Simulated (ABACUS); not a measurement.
# CaO: band-structure run

The run: band-structure run of CaO (Fm-3m, 2 atoms in the cell). Method and program: Kohn-Sham DFT of a periodic cell, PBE, GBRV ultrasoft 1.5 PBE, no spin polarisation (ABACUS 3.10.1).

The structure derives from a Materials Project entry. It belongs to a series of runs on one base structure; here: bands on the converged density.

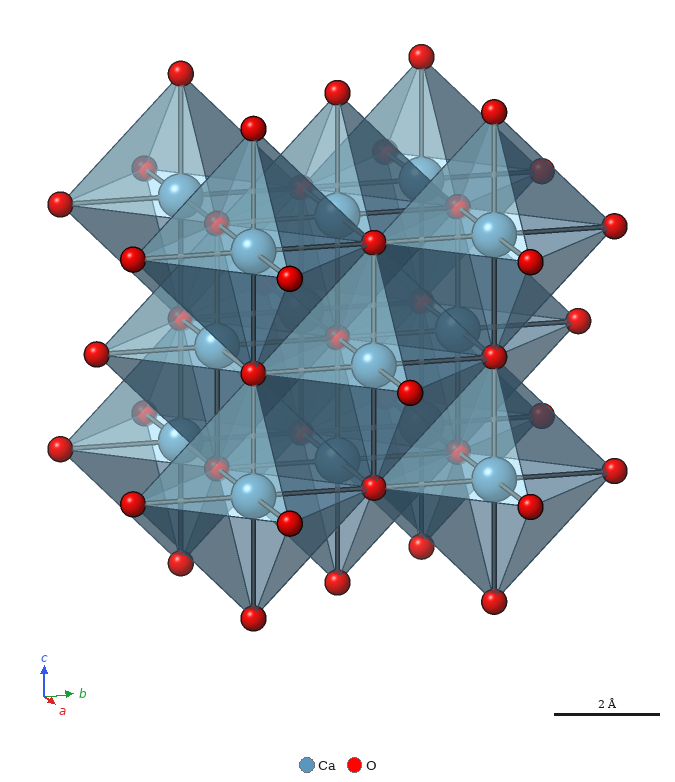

The structure (polyhedral view of the cell 4 times as large as that of the calculation, set on its symmetry axes, seen slightly off an axis; polyhedra are completed across the faces of the cell).

Summary:

- outcome: converged
- space group (tolerance 0.01 Å): Fm-3m (225)
- electrons treated: 16
- Fermi energy of the self-consistent step: 9.920 eV
- gap on the band path: 3.66 eV
- hardware: 4 threads of Intel Xeon (Sapphire Rapids), 16 GiB of memory available, shared host
- wall time: 4.8 s (CPU time 19 s)
- peak memory: 0.48 GiB

The input:
```
INPUT_PARAMETERS
suffix              CaO
calculation         nscf
basis_type          pw
pseudo_dir          ./
symmetry            -1
dft_functional      pbe
ecutwfc             40.0
pseudo_rcut         10
nspin               1
nbands              18
ks_solver           dav
smearing_method     fd
smearing_sigma      0.00367493
scf_thr             1e-08
scf_nmax            100
mixing_type         broyden
mixing_beta         0.7
ecutrho             320.0
init_chg            file
pw_diag_thr         1e-07
out_band            1
kpar                4
```

File STRU:
```
ATOMIC_SPECIES
Ca 40.0780 ca_pbe_v1.uspp.F.UPF
O 15.9990 o_pbe_v1.2.uspp.F.UPF

LATTICE_CONSTANT
1.8897261246

LATTICE_VECTORS
0.0000000000 2.4035556960 2.4035556960
2.4035556960 0.0000000000 2.4035556960
2.4035556960 2.4035556960 0.0000000000

ATOMIC_POSITIONS
Direct

Ca
0.0
1
0.0000000000 0.0000000000 0.0000000000 1 1 1

O
0.0
1
0.5000000000 0.5000000000 0.5000000000 1 1 1
```

File KPT:
```
K_POINTS
12
Line
0.00000000 0.00000000 0.00000000 10 // G
0.50000000 0.00000000 0.50000000 10 // X
0.50000000 0.25000000 0.75000000 10 // W
0.37500000 0.37500000 0.75000000 10 // K
0.00000000 0.00000000 0.00000000 10 // G
0.50000000 0.50000000 0.50000000 10 // L
0.62500000 0.25000000 0.62500000 10 // U
0.50000000 0.25000000 0.75000000 10 // W
0.50000000 0.50000000 0.50000000 10 // L
0.37500000 0.37500000 0.75000000 1 // K
0.62500000 0.25000000 0.62500000 10 // U
0.50000000 0.00000000 0.50000000 1 // X
```

Run as:
```bash
OMP_NUM_THREADS=1 mpirun -np 4 abacus > log
```

What the program printed:
```
ABACUS v3.10.1

               Atomic-orbital Based Ab-initio Computation at UStc

 ------------------------------------------------------------------------------------

 READING GENERAL INFORMATION
                           global_out_dir = OUT.CaO/
                           global_in_card = INPUT
                               pseudo_dir = ./
                              orbital_dir =
                                    DSIZE = 4
                                    GSIZE = 1

 READING UNITCELL INFORMATION
                                    ntype = 2
                  lattice constant (Bohr) = 1.88973
              lattice constant (Angstrom) = 1

 READING ATOM TYPE 1
                               atom label = Ca
                      L=0, number of zeta = 1
                      L=1, number of zeta = 1
                      L=2, number of zeta = 1
             number of atom for this type = 1

 READING ATOM TYPE 2
                               atom label = O
                      L=0, number of zeta = 1
                      L=1, number of zeta = 1
                      L=2, number of zeta = 1
             number of atom for this type = 1

                        TOTAL ATOM NUMBER = 2
DIRECT COORDINATES
    atom                   x                   y                   z     mag                  vx                  vy                  vz
taud_Ca1            0.0000000000        0.0000000000        0.0000000000  0.0000        0.0000000000        0.0000000000        0.0000000000
taud_O1            0.5000000000        0.5000000000        0.5000000000  0.0000        0.0000000000        0.0000000000        0.0000000000

                          Volume (Bohr^3) = 187.408
                             Volume (A^3) = 27.771

 Lattice vectors: (Cartesian coordinate: in unit of a_0)
                   +0            +2.40356            +2.40356
             +2.40356                  +0            +2.40356
             +2.40356            +2.40356                  +0
 Reciprocal vectors: (Cartesian coordinate: in unit of 2 pi/a_0)
            -0.208025           +0.208025           +0.208025
            +0.208025           -0.208025           +0.208025
            +0.208025           +0.208025           -0.208025
 The esolver type has been set to : ksdft_pw

                PAO radial cut off (Bohr) = 10

 Read in pseudopotential file is ca_pbe_v1.uspp.F.UPF
                     pseudopotential type = US
          exchange-correlation functional = PBE
                 nonlocal core correction = 1
                        valence electrons = 10
                                     lmax = 2
                           number of zeta = 4
                     number of projectors = 6
                           L of projector = 0
                           L of projector = 0
                           L of projector = 1
                           L of projector = 1
                           L of projector = 2
                           L of projector = 2
                PAO radial cut off (Bohr) = 10

 Read in pseudopotential file is o_pbe_v1.2.uspp.F.UPF
                     pseudopotential type = US
          exchange-correlation functional = PBE
                 nonlocal core correction = 1
                        valence electrons = 6
                                     lmax = 2
                           number of zeta = 2
                     number of projectors = 5
                           L of projector = 0
                           L of projector = 0
                           L of projector = 1
                           L of projector = 1
                           L of projector = 2
     initial pseudo atomic orbital number = 14

 SETUP THE ELECTRONS NUMBER
            electron number of element Ca = 10
      total electron number of element Ca = 10
             electron number of element O = 6
       total electron number of element O = 6
            AUTOSET number of electrons:  = 16
                           occupied bands = 8
                                   NBANDS = 18
                                   NLOCAL = 18

%%%%%%%%%%%%%%%%%%%%%%%%%%%%%%%%%%%%%%%%%%%%%%%%%%%%%%%%%%%%%%%%%%%%%%%%%%%%%%%%%%%%%%%%%%%%%%%%%%%%%%%%%%
 Warning: the number of valence electrons in pseudopotential > 2 for Ca: [Ar] 4s2
 Pseudopotentials with additional electrons can yield (more) accurate outcomes, but may be less efficient.
 If you're confident that your chosen pseudopotential is appropriate, you can safely ignore this warning.
%%%%%%%%%%%%%%%%%%%%%%%%%%%%%%%%%%%%%%%%%%%%%%%%%%%%%%%%%%%%%%%%%%%%%%%%%%%%%%%%%%%%%%%%%%%%%%%%%%%%%%%%%%

 SETUP THE PLANE WAVE BASIS
 energy cutoff for charge/potential (unit:Ry) = 160
            fft grid for charge/potential = [ 25, 25, 25 ]
                        fft grid division = [ 1, 1, 1 ]
        big fft grid for charge/potential = [ 40, 40, 40 ]
                                     nbxx = 64000
                                     nrxx = 15625

 SETUP PLANE WAVES FOR CHARGE/POTENTIAL
                    number of plane waves = 6375
                         number of sticks = 451

 PARALLEL PW FOR CHARGE/POTENTIAL
     PROC   COLUMNS(POT)             PW
        1            451           6375
 --------------- sum -------------------
        1            451           6375
                            number of |g| = 114
                                  max |g| = 14.3671
                                  min |g| = 0

 energy cutoff for dense charge/potential (unit:Ry) = 320
      fft grid for dense charge/potential = [ 40, 40, 40 ]
                                     nrxx = 64000

 SETUP PLANE WAVES FOR dense CHARGE/POTENTIAL
                    number of plane waves = 18149
                         number of sticks = 913

 PARALLEL PW FOR dense CHARGE/POTENTIAL
     PROC   COLUMNS(POT)             PW
        1            913          18149
 --------------- sum -------------------
        1            913          18149
                            number of |g| = 225
                                  max |g| = 28.8641
                                  min |g| = 0

----------- Double Check Mixing Parameters Begin ------------
mixing_type: broyden
mixing_beta: 0.7
mixing_gg0: 1
mixing_gg0_min: 0.1
mixing_ndim: 8
----------- Double Check Mixing Parameters End ------------

 SETUP K-POINTS
                                    nspin = 1
                                   nkstot = 102
K-POINTS DIRECT COORDINATES
 KPOINTS    DIRECT_X    DIRECT_Y    DIRECT_Z  WEIGHT
       1  0.00000000  0.00000000  0.00000000  1.0000
       2  0.05000000  0.00000000  0.05000000  1.0000
       3  0.10000000  0.00000000  0.10000000  1.0000
       4  0.15000000  0.00000000  0.15000000  1.0000
       5  0.20000000  0.00000000  0.20000000  1.0000
       6  0.25000000  0.00000000  0.25000000  1.0000
       7  0.30000000  0.00000000  0.30000000  1.0000
       8  0.35000000  0.00000000  0.35000000  1.0000
       9  0.40000000  0.00000000  0.40000000  1.0000
      10  0.45000000  0.00000000  0.45000000  1.0000
      11  0.50000000  0.00000000  0.50000000  1.0000
      12  0.50000000  0.02500000  0.52500000  1.0000
      13  0.50000000  0.05000000  0.55000000  1.0000
      14  0.50000000  0.07500000  0.57500000  1.0000
      15  0.50000000  0.10000000  0.60000000  1.0000
      16  0.50000000  0.12500000  0.62500000  1.0000
      17  0.50000000  0.15000000  0.65000000  1.0000
      18  0.50000000  0.17500000  0.67500000  1.0000
      19  0.50000000  0.20000000  0.70000000  1.0000
      20  0.50000000  0.22500000  0.72500000  1.0000
      21  0.50000000  0.25000000  0.75000000  1.0000
      22  0.48750000  0.26250000  0.75000000  1.0000
      23  0.47500000  0.27500000  0.75000000  1.0000
      24  0.46250000  0.28750000  0.75000000  1.0000
      25  0.45000000  0.30000000  0.75000000  1.0000
      26  0.43750000  0.31250000  0.75000000  1.0000
      27  0.42500000  0.32500000  0.75000000  1.0000
      28  0.41250000  0.33750000  0.75000000  1.0000
      29  0.40000000  0.35000000  0.75000000  1.0000
      30  0.38750000  0.36250000  0.75000000  1.0000
[... 72 further k points ...]

           k-point number in this process = 26
       minimum distributed K point number = 25

[... K-POINTS CARTESIAN COORDINATES: 26 rows ...]

[... K-POINTS DIRECT COORDINATES: 26 rows ...]

 SETUP PLANE WAVES FOR WAVE FUNCTIONS
     energy cutoff for wavefunc (unit:Ry) = 40
              fft grid for wave functions = [ 25, 25, 25 ]
                    number of plane waves = 1139
                         number of sticks = 151

 PARALLEL PW FOR WAVE FUNCTIONS
     PROC   COLUMNS(POT)             PW
        1            151           1139
 --------------- sum -------------------
        1            151           1139

 SETUP NONLOCAL PSEUDOPOTENTIALS IN PLANE WAVE BASIS
 Ca non-local projectors:
 projector 1 L=0
 projector 2 L=0
 projector 3 L=1
 projector 4 L=1
 projector 5 L=2
 projector 6 L=2
 O non-local projectors:
 projector 1 L=0
 projector 2 L=0
 projector 3 L=1
 projector 4 L=1
 projector 5 L=2
      TOTAL NUMBER OF NONLOCAL PROJECTORS = 31

 Init Non-Local PseudoPotential table :
 Init Non-Local-Pseudopotential done.

                                     npwx = 825

 Make real space PAO into reciprocal space.
       max mesh points in Pseudopotential = 667
     dq(describe PAO in reciprocal space) = 0.01
                                    max q = 763

 number of pseudo atomic orbitals for Ca is 4
WARNING: norm of atomic wavefunction # 3 of atomic type Ca is 0.998635, renormalized
WARNING: norm of atomic wavefunction # 4 of atomic type Ca is 0.999231, renormalized

 number of pseudo atomic orbitals for O is 2

 -------------------------------------------
 NONSELF-CONSISTENT
 -------------------------------------------
                                 init_chg = file
 try to read charge from file
 Read in the charge density: OUT.CaO//CaO-CHARGE-DENSITY.restart

 PW ALGORITHM --------------- ION=   1  ELEC=   1--------------------------------
 k(1/102) Iter steps (avg)=11 threshold=1e-07
 k(2/102) Iter steps (avg)=12 threshold=1e-07
 k(3/102) Iter steps (avg)=13 threshold=1e-07
 k(4/102) Iter steps (avg)=9 threshold=1e-07
 k(5/102) Iter steps (avg)=9 threshold=1e-07
 k(6/102) Iter steps (avg)=9 threshold=1e-07
 k(7/102) Iter steps (avg)=9 threshold=1e-07
 k(8/102) Iter steps (avg)=9 threshold=1e-07
 k(9/102) Iter steps (avg)=9 threshold=1e-07
 k(10/102) Iter steps (avg)=10 threshold=1e-07
 k(11/102) Iter steps (avg)=9 threshold=1e-07
 k(12/102) Iter steps (avg)=10 threshold=1e-07
 k(13/102) Iter steps (avg)=9 threshold=1e-07
 k(14/102) Iter steps (avg)=10 threshold=1e-07
 k(15/102) Iter steps (avg)=10 threshold=1e-07
 k(16/102) Iter steps (avg)=10 threshold=1e-07
 k(17/102) Iter steps (avg)=9 threshold=1e-07
 k(18/102) Iter steps (avg)=11 threshold=1e-07
 k(19/102) Iter steps (avg)=10 threshold=1e-07
 k(20/102) Iter steps (avg)=11 threshold=1e-07
 k(21/102) Iter steps (avg)=10 threshold=1e-07
 k(22/102) Iter steps (avg)=12 threshold=1e-07
 k(23/102) Iter steps (avg)=12 threshold=1e-07
 k(24/102) Iter steps (avg)=11 threshold=1e-07
 k(25/102) Iter steps (avg)=11 threshold=1e-07
 k(26/102) Iter steps (avg)=11 threshold=1e-07
[... levels at 26 k points of this process ...]

 Density error is 0.00000000000
                          Error Threshold = 1.00000000000e-07
----------------------------------------------------------
     Energy           Rydberg                 eV
----------------------------------------------------------
 E_KohnSham     -107.4875481430      -1462.4431187941
 E_KS(sigma->0) -107.4875481430      -1462.4431187941
 E_Harris       -107.4875481430      -1462.4431187941
 E_band         -7.2903633994        -99.1904827223
 E_one_elec     -25.9726092934       -353.3754783176
 E_Hartree      20.9236034214        284.6802292233
 E_xc           -19.4025566535       -263.9853262551
 E_Ewald        -83.0359856175       -1129.7625434445
 E_entropy(-TS) -0.0000000000        -0.0000000000
 E_descf        0.0000000000         0.0000000000
 E_exx          0.0000000000         0.0000000000
 E_Fermi        0.7198851347         9.7945397379
----------------------------------------------------------

 charge density convergence is achieved
 final etot is -1462.4431188 eV
 EFERMI = 9.7945397379 eV

 STATE ENERGY(eV) AND OCCUPATIONS    NSPIN == 1
 1/26 kpoint (Cartesian) = 0.0000 0.0000 0.0000 (821 pws)
       1       -29.8688      0.0196078
       2       -10.6319      0.0196078
       3       -10.6319      0.0196078
       4       -10.6319      0.0196078
       5       -7.69966      0.0196078
       6        7.77655      0.0196078
       7        7.77655      0.0196078
       8        7.77656      0.0196078
       9        12.5226    3.95055e-26
      10        14.0196    3.92409e-39
      11        14.0196    3.92409e-39
      12        14.0196    3.92409e-39
      13        15.5211    3.56265e-52
      14        15.5211    3.56263e-52
      15        22.7724        0.00000
      16        30.2034        0.00000
      17        30.2034        0.00000
      18        30.2034        0.00000

 2/26 kpoint (Cartesian) = 0.0000 0.020803 0.0000 (825 pws)
       1       -29.8655      0.0196078
       2       -10.6725      0.0196078
       3       -10.6374      0.0196078
       4       -10.6374      0.0196078
       5       -7.64961      0.0196078
       6        7.60319      0.0196078
       7        7.75442      0.0196078
       8        7.75442      0.0196078
       9        12.6781    1.76343e-27
      10        13.9253    2.58948e-38
      11        14.1162    5.68383e-40
      12        14.1162    5.68383e-40
      13        15.5461    2.16250e-52
      14        15.6600    2.21622e-53
      15        22.9191        0.00000
      16        29.9193        0.00000
      17        29.9193        0.00000
      18        30.2808        0.00000

 3/26 kpoint (Cartesian) = 0.0000 0.041605 0.0000 (817 pws)
       1       -29.8560      0.0196078
       2       -10.7778      0.0196078
       3       -10.6535      0.0196078
       4       -10.6535      0.0196078
       5       -7.52170      0.0196078
       6        7.18827      0.0196078
       7        7.69566      0.0196078
       8        7.69566      0.0196078
       9        13.0494    1.04999e-30
      10        13.6675    4.48832e-36
      11        14.3918    2.29620e-42
      12        14.3918    2.29620e-42
      13        15.6195    4.97926e-53
      14        16.0568    7.92683e-57
      15        23.3230        0.00000
      16        29.2389        0.00000
      17        29.2389        0.00000
      18        30.5229        0.00000

 4/26 kpoint (Cartesian) = 0.0000 0.062408 0.0000 (805 pws)
       1       -29.8411      0.0196078
       2       -10.9117      0.0196078
       3       -10.6785      0.0196078
       4       -10.6785      0.0196078
       5       -7.36716      0.0196078
       6        6.71978      0.0196078
       7        7.61830      0.0196078
       8        7.61830      0.0196078
       9        13.3048    6.34618e-33
      10        13.4938    1.45033e-34
      11        14.8086    5.50962e-46
      12        14.8086    5.50962e-46
      13        15.7363    4.81513e-54
      14        16.6354    7.47854e-62
      15        23.8939        0.00000
      16        28.4208        0.00000
      17        28.4208        0.00000
      18        30.0869        0.00000

 5/26 kpoint (Cartesian) = 0.0000 0.083210 0.0000 (813 pws)
       1       -29.8226      0.0196078
       2       -11.0405      0.0196078
       3       -10.7101      0.0196078
       4       -10.7101      0.0196078
       5       -7.23917      0.0196078
       6        6.33504      0.0196078
       7        7.54152      0.0196078
       8        7.54152      0.0196078
       9        12.8990    2.12635e-29
      10        13.9514    1.53731e-38
      11        15.3141    2.24057e-50
      12        15.3141    2.24057e-50
      13        15.8879    2.32192e-55
      14        17.2645    2.56549e-67
      15        24.5228        0.00000
      16        27.6218        0.00000
      17        27.6218        0.00000
      18        28.3028        0.00000

 6/26 kpoint (Cartesian) = 0.0000 0.10401 0.0000 (817 pws)
       1       -29.8020      0.0196078
       2       -11.1421      0.0196078
       3       -10.7451      0.0196078
       4       -10.7451      0.0196078
       5       -7.17464      0.0196078
       6        6.10515      0.0196078
       7        7.47894      0.0196078
       8        7.47894      0.0196078
       9        12.4990    6.33947e-26
      10        14.4136    1.48580e-42
      11        15.8489    5.06536e-55
      12        15.8489    5.06536e-55
      13        16.0623    7.10061e-57
      14        17.8105    4.64217e-72
      15        25.1133        0.00000
      16        26.6133        0.00000
      17        26.9289        0.00000
      18        26.9289        0.00000

[... levels at 20 further k points ...]

 --------------------------------------------
 !FINAL_ETOT_IS -1462.443118794055 eV
 --------------------------------------------

 Output bands in file: OUT.CaO/BANDS_1.dat
```
